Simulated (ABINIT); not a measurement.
# A GW chain in ABINIT: NbAgO3 (Pm-3m), part 2 of 3

How does a plane-wave GW calculation on NbAgO3 (Pm-3m) run from the first input to the gap?

ABINIT 10.8.3; LDA and many-body steps on it, plane waves. Known limits of the many-body steps: not at the basis limit; d shell near the gap, gap tends to lie low; no spin-orbit coupling; coarse k mesh.

So far. Step 2 (Ground state): The gap is indirect, with the least direct gap 0.20 eV higher.

### 3. Bands along the symmetry lines

Level of this step: DFT, LDA, plane waves, norm-conserving pseudopotentials (ABINIT).

Levels along a band path, at the cheap level, show where the edges lie and whether the meshes to come will hold them.

The input, run.abi:

```
acell 3*1.0 Angstrom
rprim 
  4.023986000000 0.000000000000 0.000000000000
  0.000000000000 4.023986000000 0.000000000000
  0.000000000000 0.000000000000 4.023986000000
ntypat 3
znucl 41 47 8
natom 5
typat 1 2 3 3 3
xred 
  0.000000000000 0.000000000000 0.000000000000
  0.500000000000 0.500000000000 0.500000000000
  0.500000000000 0.000000000000 0.000000000000
  0.000000000000 0.500000000000 0.000000000000
  0.000000000000 0.000000000000 0.500000000000
pp_dirpath "pseudos"
pseudos "Nb.upf, Ag.upf, O.upf"
ecut 39
iscf -2
irdden 1
kptopt 0
nkpt 50
kpt 
  0.00000000 0.00000000 0.00000000
  0.00000000 0.06250000 0.00000000
  0.00000000 0.12500000 0.00000000
  0.00000000 0.18750000 0.00000000
  0.00000000 0.25000000 0.00000000
  0.00000000 0.31250000 0.00000000
  0.00000000 0.37500000 0.00000000
  0.00000000 0.43750000 0.00000000
  0.00000000 0.50000000 0.00000000
  0.06250000 0.50000000 0.00000000
  0.12500000 0.50000000 0.00000000
  0.18750000 0.50000000 0.00000000
  0.25000000 0.50000000 0.00000000
  0.31250000 0.50000000 0.00000000
  0.37500000 0.50000000 0.00000000
  0.43750000 0.50000000 0.00000000
  0.50000000 0.50000000 0.00000000
  0.43750000 0.43750000 0.00000000
  0.37500000 0.37500000 0.00000000
  0.31250000 0.31250000 0.00000000
  0.25000000 0.25000000 0.00000000
  0.18750000 0.18750000 0.00000000
  0.12500000 0.12500000 0.00000000
  0.06250000 0.06250000 0.00000000
  0.00000000 0.00000000 0.00000000
  0.06250000 0.06250000 0.06250000
  0.12500000 0.12500000 0.12500000
  0.18750000 0.18750000 0.18750000
  0.25000000 0.25000000 0.25000000
  0.31250000 0.31250000 0.31250000
  0.37500000 0.37500000 0.37500000
  0.43750000 0.43750000 0.43750000
  0.50000000 0.50000000 0.50000000
  0.43750000 0.50000000 0.43750000
  0.37500000 0.50000000 0.37500000
  0.31250000 0.50000000 0.31250000
  0.25000000 0.50000000 0.25000000
  0.18750000 0.50000000 0.18750000
  0.12500000 0.50000000 0.12500000
  0.06250000 0.50000000 0.06250000
  0.00000000 0.50000000 0.00000000
  0.50000000 0.50000000 0.50000000
  0.50000000 0.50000000 0.43750000
  0.50000000 0.50000000 0.37500000
  0.50000000 0.50000000 0.31250000
  0.50000000 0.50000000 0.25000000
  0.50000000 0.50000000 0.18750000
  0.50000000 0.50000000 0.12500000
  0.50000000 0.50000000 0.06250000
  0.50000000 0.50000000 0.00000000
istwfk *1
nband 32
nbdbuf 2
tolwfr 1e-08
nstep 40
prtwf 0
prtvol 0
indata_prefix "in"
outdata_prefix "out"
tmpdata_prefix "tmp"
```

On the command line:

```sh
OMP_NUM_THREADS=1 mpirun -n 4 abinit run.abi > log
```

Numbers of over 12 decimals in the logs are rounded to 6 here.

The program printed:

```text
.Version 10.8.3 of ABINIT. v10.8.2 released Aug 2026.

 Symmetries : space group Pm -3 m (#221); Bravais cP (primitive cubic)
[... echo of the input left out ...]
== DATASET  1 ==================================================================
-   mpi_nproc: 4, omp_nthreads: 1 (-1 if OMP is not activated)

--- !DatasetInfo
iteration_state: {dtset: 1, }
dimensions: {natom: 5, nkpt: 50, mband: 32, nsppol: 1, nspinor: 1, nspden: 1, mpw: 5148, }
cutoff_energies: {ecut:  39.0, pawecutdg:  -1.0, }
electrons: {nelect:   5.00000000E+01, charge:   0.00000000E+00, occopt:   1.00000000E+00, tsmear:   1.00000000E-02, }

 Real(R)+Recip(G) space primitive vectors, cartesian coordinates (Bohr,Bohr^-1):
 R(1)=  7.6042315  0.0000000  0.0000000  G(1)=  0.1315057  0.0000000  0.0000000
 R(2)=  0.0000000  7.6042315  0.0000000  G(2)=  0.0000000  0.1315057  0.0000000
 R(3)=  0.0000000  0.0000000  7.6042315  G(3)=  0.0000000  0.0000000  0.1315057
 Unit cell volume ucvol=  4.3970964E+02 bohr^3
 Angles (23,13,12)=  9.00000000E+01  9.00000000E+01  9.00000000E+01 degrees

 getcut: wavevector=  0.0000  0.0000  0.0000  ngfft=  45  45  45
         ecut(hartree)=     39.000   => boxcut(ratio)=   2.05826

--- Pseudopotential description ------------------------------------------------
- Nb Generated using ONCVPSP code by D. R. Hamann
- 41.00000  13.00000  180309                  znucl, zion, pspdat
12 -1012 2 -1 1640                            pspcod,pspxc,lmax,lloc,mmax
     nproj     2     2     2
  pspatm : epsatm=   15.61732872
         --- l  ekb(1:nproj) -->
             0   12.968753    1.356713
             1    7.783501    0.786085
             2    3.475994    1.080394
 pspatm: atomic psp has been read  and splines computed

- Ag Generated using ONCVPSP code by D. R. Hamann
- 47.00000  19.00000  180309                  znucl, zion, pspdat
12 -1012 2 -1 1484                            pspcod,pspxc,lmax,lloc,mmax
     nproj     2     2     2
  pspatm : epsatm=   27.75151743
         --- l  ekb(1:nproj) -->
[...]
pspatm: atomic psp has been read  and splines computed

- O Generated using ONCVPSP code by D. R. Hamann
-  8.00000   6.00000  201201                  znucl, zion, pspdat
12 -1012 2 -1 926                             pspcod,pspxc,lmax,lloc,mmax
     nproj     2     2     1
  pspatm : epsatm=    6.27558587
         --- l  ekb(1:nproj) -->
[...]
2   -1.033686
 pspatm: atomic psp has been read  and splines computed

--------------------------------------------------------------------------------

================================================================================
 prteigrs : about to open file out_EIG
 Non-SCF case, kpt    1 (  0.00000  0.00000  0.00000), residuals and eigenvalues=
  3.15E-09  8.75E-09  1.01E-09  1.73E-09  3.53E-09  1.18E-09  1.96E-09  4.37E-09
[...]
Non-SCF case, kpt   49 (  0.50000  0.50000  0.06250), residuals and eigenvalues=
[...]
5.0960E-01  5.0960E-01
 Non-SCF case, kpt   50 (  0.50000  0.50000  0.00000), residuals and eigenvalues=
[...]
1.4596E-01  1.5728E-01  1.6389E-01  1.6632E-01  1.9118E-01  1.9118E-01
  2.1416E-01  3.5370E-01  3.5370E-01  3.8152E-01  4.0688E-01  4.4597E-01
  5.0773E-01  5.0773E-01

--- !ResultsGS
iteration_state: {dtset: 1, }
comment   : Summary of ground state results
lattice_vectors:
- [  7.6042315,   0.0000000,   0.0000000, ]
- [  0.0000000,   7.6042315,   0.0000000, ]
- [  0.0000000,   0.0000000,   7.6042315, ]
lattice_lengths: [   7.60423,    7.60423,    7.60423, ]
lattice_angles: [ 90.000,  90.000,  90.000, ] # degrees, (23, 13, 12)
lattice_volume:   4.3970964E+02
convergence: {deltae:  0.000E+00, res2:  0.000E+00, residm:  9.967E-09, diffor:  0.000E+00, }
etotal    :  -2.66940810E+02
entropy   :   0.00000000E+00
fermie    :   2.14156995E-01
cartesian_stress_tensor: null
pressure_GPa: null
xred      :
- [  0.0000E+00,   0.0000E+00,   0.0000E+00, Nb]
- [  5.0000E-01,   5.0000E-01,   5.0000E-01, Ag]
- [  5.0000E-01,   0.0000E+00,   0.0000E+00,  O]
- [  0.0000E+00,   5.0000E-01,   0.0000E+00,  O]
- [  0.0000E+00,   0.0000E+00,   5.0000E-01,  O]
cartesian_forces: null
force_length_stats: {min: null, max: null, mean: null, }

 Integrated electronic density in atomic spheres:
 ------------------------------------------------
 Atom  Sphere_radius  Integrated_density
[...]
================================================================================

 ----iterations are completed or convergence reached----

 Mean square residual over all n,k,spin=   53.223E-10; max=  99.675E-10
 reduced coordinates (array xred) for    5 atoms
[...]
0.000000000000      0.500000000000      0.000000000000
       0.000000000000      0.000000000000      0.500000000000

 cartesian coordinates (angstrom) at end:
    1      0.000000     0.000000     0.000000
    2      2.011993     2.011993     2.011993
    3      2.011993     0.000000     0.000000
    4      0.000000     2.011993     0.000000
    5      0.000000     0.000000     2.011993
 length scales=  1.889726125908  1.889726125908  1.889726125908 bohr
              =  1.000000000000  1.000000000000  1.000000000000 angstroms
 prteigrs : about to open file out_EIG
 Eigenvalues (hartree) for nkpt=  50  k points:
 kpt#   1, nband= 32, wtk=  1.00000, kpt=  0.0000  0.0000  0.0000 (reduced coord)
[...]
kpt#   2, nband= 32, wtk=  1.00000, kpt=  0.0000  0.0625  0.0000 (reduced coord)
[...]
kpt#   3, nband= 32, wtk=  1.00000, kpt=  0.0000  0.1250  0.0000 (reduced coord)
[...]
kpt#  49, nband= 32, wtk=  1.00000, kpt=  0.5000  0.5000  0.0625 (reduced coord)
[...]
kpt#  50, nband= 32, wtk=  1.00000, kpt=  0.5000  0.5000  0.0000 (reduced coord)
[...]
0.13262    0.13262    0.14596    0.15728    0.16389    0.16632    0.19118    0.19118
   0.21416    0.35370    0.35370    0.38152    0.40688    0.44597    0.50773    0.50773

== END DATASET(S) ==============================================================
================================================================================

 -outvars: echo values of variables after computation  --------
            nband          32
             nkpt          50
          spgroup         221
 [... the other variables as echoed above ...]

 Calculation completed.
```

Wall time 46 s (4 MPI ranks of Arm Neoverse V2, shared host); peak memory 0.39 GiB; 3 min of CPU time.

Numbers from this step:

```
gap                        : 1.309 eV
k of the valence top       : 0.5, 0.5, 0
k of the conduction bottom : 0, 0.5, 0
least direct gap           : 1.513 eV
```

The gap is 1.309 eV, as in the run before at this level.

Electronic bands along the path, in eV, zero at the top of the highest filled band:

| point | band 22 | band 23 | band 24 | band 25 | band 26 | band 27 | band 28 | band 29 |
| --- | --- | --- | --- | --- | --- | --- | --- | --- |
| Γ | -1.34 | -1.10 | -1.10 | -1.10 | 1.46 | 1.46 | 1.46 | 1.50 |
| X | -1.39 | -0.27 | -0.20 | -0.20 | 1.31 | 3.77 | 3.77 | 4.63 |
| M | -1.30 | -0.63 | -0.63 | 0.00 | 3.80 | 3.80 | 4.55 | 5.24 |
| Γ | -1.34 | -1.10 | -1.10 | -1.10 | 1.46 | 1.46 | 1.46 | 1.50 |
| R | -1.30 | -0.30 | -0.30 | -0.30 | 3.14 | 4.85 | 4.85 | 4.85 |
| X | -1.39 | -0.27 | -0.20 | -0.20 | 1.31 | 3.77 | 3.77 | 4.63 |
| jump to R | -1.30 | -0.30 | -0.30 | -0.30 | 3.14 | 4.85 | 4.85 | 4.85 |
| M | -1.30 | -0.63 | -0.63 | 0.00 | 3.80 | 3.80 | 4.55 | 5.24 |

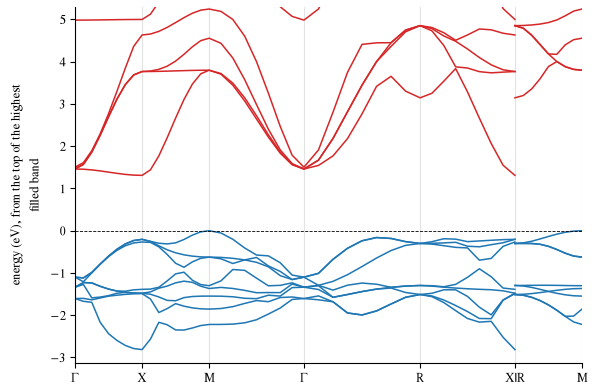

Electronic bands along the path; lines of filled and empty bands in two colours.

### 4. Empty states on the mesh, 2×2×2 mesh, 55 bands

The sums over transitions need many empty states on a uniform mesh; this step solves for them.

The input, run.abi:

```
acell 3*1.0 Angstrom
rprim 
  4.023986000000 0.000000000000 0.000000000000
  0.000000000000 4.023986000000 0.000000000000
  0.000000000000 0.000000000000 4.023986000000
ntypat 3
znucl 41 47 8
natom 5
typat 1 2 3 3 3
xred 
  0.000000000000 0.000000000000 0.000000000000
  0.500000000000 0.500000000000 0.500000000000
  0.500000000000 0.000000000000 0.000000000000
  0.000000000000 0.500000000000 0.000000000000
  0.000000000000 0.000000000000 0.500000000000
pp_dirpath "pseudos"
pseudos "Nb.upf, Ag.upf, O.upf"
ecut 39
ngkpt 2 2 2
nshiftk 1
shiftk 0 0 0
kptopt 1
chksymbreak 0
iscf -2
irdden 1
istwfk *1
nband 55
nbdbuf 4
tolwfr 1e-09
nstep 60
prtvol 0
indata_prefix "in"
outdata_prefix "out"
tmpdata_prefix "tmp"
```

The program printed:

```text
.Version 10.8.3 of ABINIT. v10.8.2 released Aug 2026.

 Symmetries : space group Pm -3 m (#221); Bravais cP (primitive cubic)
[... echo of the input left out ...]
== DATASET  1 ==================================================================
-   mpi_nproc: 4, omp_nthreads: 1 (-1 if OMP is not activated)

--- !DatasetInfo
iteration_state: {dtset: 1, }
dimensions: {natom: 5, nkpt: 4, mband: 55, nsppol: 1, nspinor: 1, nspden: 1, mpw: 5137, }
cutoff_energies: {ecut:  39.0, pawecutdg:  -1.0, }
electrons: {nelect:   5.00000000E+01, charge:   0.00000000E+00, occopt:   1.00000000E+00, tsmear:   1.00000000E-02, }

 Real(R)+Recip(G) space primitive vectors, cartesian coordinates (Bohr,Bohr^-1):
 R(1)=  7.6042315  0.0000000  0.0000000  G(1)=  0.1315057  0.0000000  0.0000000
 R(2)=  0.0000000  7.6042315  0.0000000  G(2)=  0.0000000  0.1315057  0.0000000
 R(3)=  0.0000000  0.0000000  7.6042315  G(3)=  0.0000000  0.0000000  0.1315057
 Unit cell volume ucvol=  4.3970964E+02 bohr^3
 Angles (23,13,12)=  9.00000000E+01  9.00000000E+01  9.00000000E+01 degrees

 getcut: wavevector=  0.0000  0.0000  0.0000  ngfft=  45  45  45
         ecut(hartree)=     39.000   => boxcut(ratio)=   2.05826

--- Pseudopotential description ------------------------------------------------
- Nb Generated using ONCVPSP code by D. R. Hamann
- 41.00000  13.00000  180309                  znucl, zion, pspdat
12 -1012 2 -1 1640                            pspcod,pspxc,lmax,lloc,mmax
     nproj     2     2     2
  pspatm : epsatm=   15.61732872
         --- l  ekb(1:nproj) -->
             0   12.968753    1.356713
             1    7.783501    0.786085
             2    3.475994    1.080394
 pspatm: atomic psp has been read  and splines computed

- Ag Generated using ONCVPSP code by D. R. Hamann
- 47.00000  19.00000  180309                  znucl, zion, pspdat
12 -1012 2 -1 1484                            pspcod,pspxc,lmax,lloc,mmax
     nproj     2     2     2
  pspatm : epsatm=   27.75151743
         --- l  ekb(1:nproj) -->
[...]
pspatm: atomic psp has been read  and splines computed

- O Generated using ONCVPSP code by D. R. Hamann
-  8.00000   6.00000  201201                  znucl, zion, pspdat
12 -1012 2 -1 926                             pspcod,pspxc,lmax,lloc,mmax
     nproj     2     2     1
  pspatm : epsatm=    6.27558587
         --- l  ekb(1:nproj) -->
[...]
2   -1.033686
 pspatm: atomic psp has been read  and splines computed

--------------------------------------------------------------------------------

================================================================================
 prteigrs : about to open file out_EIG
 Non-SCF case, kpt    1 (  0.00000  0.00000  0.00000), residuals and eigenvalues=
  7.86E-10  9.24E-10  2.52E-10  4.92E-10  6.06E-10  3.26E-10  7.95E-10  8.72E-10
  2.52E-10  2.80E-10  6.97E-10  1.15E-10  4.88E-10  7.92E-10  1.97E-10  7.10E-10
  2.30E-10  3.71E-10  5.00E-10  3.76E-10  6.04E-10  8.00E-10  3.41E-10  3.98E-10
[...]
7.04E-10  4.68E-10  7.58E-10  2.43E-06  3.77E-05  1.57E-04  4.72E-04
 -3.0516E+00 -1.8106E+00 -1.7139E+00 -1.7139E+00 -1.7139E+00 -9.3303E-01
 -9.3303E-01 -9.3303E-01 -4.1798E-01 -3.9664E-01 -3.9664E-01  1.0770E-01
  1.0770E-01  1.0770E-01  1.5233E-01  1.5233E-01  1.5515E-01  1.5515E-01
[...]
9.6963E-01  9.6963E-01  1.0103E+00  1.0103E+00  1.0103E+00  1.0793E+00
  1.1627E+00  1.1627E+00  1.1627E+00  1.3308E+00  1.3308E+00  1.3309E+00
  1.3848E+00
 prteigrs : prtvol=0 or 1, do not print more k-points.

--- !ResultsGS
iteration_state: {dtset: 1, }
comment   : Summary of ground state results
lattice_vectors:
- [  7.6042315,   0.0000000,   0.0000000, ]
- [  0.0000000,   7.6042315,   0.0000000, ]
- [  0.0000000,   0.0000000,   7.6042315, ]
lattice_lengths: [   7.60423,    7.60423,    7.60423, ]
lattice_angles: [ 90.000,  90.000,  90.000, ] # degrees, (23, 13, 12)
lattice_volume:   4.3970964E+02
convergence: {deltae:  0.000E+00, res2:  0.000E+00, residm:  9.957E-10, diffor:  0.000E+00, }
etotal    :  -2.66940810E+02
entropy   :   0.00000000E+00
fermie    :   2.14156995E-01
cartesian_stress_tensor: null
pressure_GPa: null
xred      :
- [  0.0000E+00,   0.0000E+00,   0.0000E+00, Nb]
- [  5.0000E-01,   5.0000E-01,   5.0000E-01, Ag]
- [  5.0000E-01,   0.0000E+00,   0.0000E+00,  O]
- [  0.0000E+00,   5.0000E-01,   0.0000E+00,  O]
- [  0.0000E+00,   0.0000E+00,   5.0000E-01,  O]
cartesian_forces: null
force_length_stats: {min: null, max: null, mean: null, }

 Integrated electronic density in atomic spheres:
 ------------------------------------------------
 Atom  Sphere_radius  Integrated_density
[...]
================================================================================

 ----iterations are completed or convergence reached----

 Mean square residual over all n,k,spin=   47.986E-11; max=  99.574E-11
 reduced coordinates (array xred) for    5 atoms
[...]
0.000000000000      0.500000000000      0.000000000000
       0.000000000000      0.000000000000      0.500000000000

 cartesian coordinates (angstrom) at end:
    1      0.000000     0.000000     0.000000
    2      2.011993     2.011993     2.011993
    3      2.011993     0.000000     0.000000
    4      0.000000     2.011993     0.000000
    5      0.000000     0.000000     2.011993
 length scales=  1.889726125908  1.889726125908  1.889726125908 bohr
              =  1.000000000000  1.000000000000  1.000000000000 angstroms
 prteigrs : about to open file out_EIG
 Eigenvalues (hartree) for nkpt=   4  k points:
 kpt#   1, nband= 55, wtk=  0.12500, kpt=  0.0000  0.0000  0.0000 (reduced coord)
[...]
0.63843    0.63843    0.66805    0.66805    0.72284    0.91694    0.91694    0.91694
   0.94351    0.96963    0.96963    0.96963    1.01035    1.01035    1.01035    1.07929
   1.16266    1.16266    1.16266    1.33076    1.33078    1.33088    1.38477
 prteigrs : prtvol=0 or 1, do not print more k-points.

== END DATASET(S) ==============================================================
================================================================================

 -outvars: echo values of variables after computation  --------
            nband          55
             nkpt           4
          spgroup         221
 [... the other variables as echoed above ...]

 Calculation completed.
```

The job ended after 7.8 s (4 MPI ranks; peak memory 0.29 GiB; 31 s of CPU time).

Numbers from this step:

* gap: 1.309 eV
* k of the valence top: 0.5, 0.5, 0
* k of the conduction bottom: 0.5, 0, 0
* least direct gap: 1.513 eV
* k points computed: 4
* lowest point of the top converged band, above the valence top: 25.81 eV

On this mesh the gap is 1.309 eV.

### 5. Screening, 2×2×2 mesh, 51 bands, screening to 87.1 eV

The RPA dielectric matrix is built and inverted for each q.

This step: RPA screening on LDA, plane waves, norm-conserving pseudopotentials.

Changes to run.abi since step 4:

```diff
@@ -23,10 +23,11 @@
 chksymbreak 0
-iscf -2
-irdden 1
 istwfk *1
-nband 55
-nbdbuf 4
-tolwfr 1e-09
-nstep 60
-prtvol 0
+occopt 1
+irdwfk 1
+optdriver 3
+nband 51
+ecuteps 3.2
+inclvkb 2
+awtr 1
+symchi 1
 indata_prefix "in"
```

The program printed:

```text
.Version 10.8.3 of ABINIT. v10.8.2 released Aug 2026.

 Symmetries : space group Pm -3 m (#221); Bravais cP (primitive cubic)
[... echo of the input left out ...]
== DATASET  1 ==================================================================
-   mpi_nproc: 4, omp_nthreads: 1 (-1 if OMP is not activated)

--- !DatasetInfo
iteration_state: {dtset: 1, }
dimensions: {natom: 5, nkpt: 4, mband: 51, nsppol: 1, nspinor: 1, nspden: 1, mpw: 5137, }
cutoff_energies: {ecut:  39.0, pawecutdg:  -1.0, }
electrons: {nelect:   5.00000000E+01, charge:   0.00000000E+00, occopt:   1.00000000E+00, tsmear:   1.00000000E-02, }

 SCREENING: Calculation of the susceptibility and dielectric matrices

 Based on a program developped by R.W. Godby, V. Olevano, G. Onida, and L. Reining.
 Incorporated in ABINIT by V. Olevano, G.-M. Rignanese, and M. Torrent.
.Using double precision arithmetic ; gwpc =  8

[... cell and pseudopotentials left out ...]
--------------------------------------------------------------------------------

 ==== K-mesh for the wavefunctions ====
 Number of points in the irreducible wedge :     4
[... list of points left out ...]
 Together with 48 symmetry operations and time-reversal symmetry
 yields     8 points in the full Brillouin Zone.

 ==== Q-mesh for the screening function ====
 Number of points in the irreducible wedge :     4
[... list of points left out ...]
 Together with 48 symmetry operations and time-reversal symmetry
 yields     8 points in the full Brillouin Zone.

 setmesh: FFT mesh size selected  =    27x   27x   27
          total number of points  =        19683

 vcoul_init : cutoff-mode = AUXILIARY_FUNCTION
 q-points for optical limit:   1
     1)      0.000010    0.000020    0.000030

- screening: taking advantage of time-reversal symmetry
- Maximum band index for partially occupied states nbvw = 25
- Remaining bands to be divided among processors   nbcw = 26
- Number of bands treated by each node ~6

 Number of electrons calculated from density =   50.0000; Expected =   50.0000
 average of density, n =  0.113711
 r_s =    1.2805
 omega_plasma =   32.5280 [eV]

 calculating chi0 at frequencies [eV] :
  1    0.000000E+00    0.000000E+00
  2    0.000000E+00    3.252802E+01

--------------------------------------------------------------------------------
  q-point number  1        q = ( 0.000000, 0.000000, 0.000000) [r.l.u.]
--------------------------------------------------------------------------------
[... chi0 elements left out ...]
 For q-point:  0.000010 0.000020 0.000030
  dielectric constant =  18.1770
  dielectric constant without local fields =  18.9501

  Average fulfillment of the sum rule on Im[epsilon] for q-point    1 :     24.30  [%]
[... wings left out ...]
  q-point number  2        q = ( 0.500000, 0.000000, 0.000000) [r.l.u.]
--------------------------------------------------------------------------------
[... chi0 elements left out ...]
  Average fulfillment of the sum rule on Im[epsilon] for q-point    2 :     34.51  [%]

 [... 2 further q-points ...]
```

Run time: 5.4 s. Hardware: 4 MPI ranks; peak memory 0.49 GiB.

Numbers from this step:

```
ε∞ with local fields, on this mesh, along the program's q direction : 18.18
the same without local fields                                       : 18.95
plasma frequency                                                    : 32.53 eV
plane waves in the screening matrix                                 : 123
```

Local fields lower ε∞ by 4 %. On a Γ-centred mesh this coarse the value itself is usually too large, while a short band sum pulls it down.

(Continued in part 3 of 3.)

[Paths, hosts, dates, memory and timing lines, banners, echoed tables and standing remarks are left out of the program output.]

[Logs are printed without paths, hosts, clocks, repeated set-up lines and the standing remarks that a program may print on its own settings, such as how far it seeks lower states.]

[Runs of the session that timed out or met a known fault of the program may be left out.]

[Hosts, paths, dates, database ids (printed as entryN), source tags and the programs' standing remarks are cut or masked in the printed files.]

[G0W0 gaps are taken among the corrected bands and points alone; a level outside them can change the order at an edge.]

[Where the unnamed code stands beside ABINIT at settings called matched, ABINIT's density can come from a denser mesh and the files from another edition; pairs whose starting gaps differed by over 0.03 eV were left out, so agreement reads better than it is.]
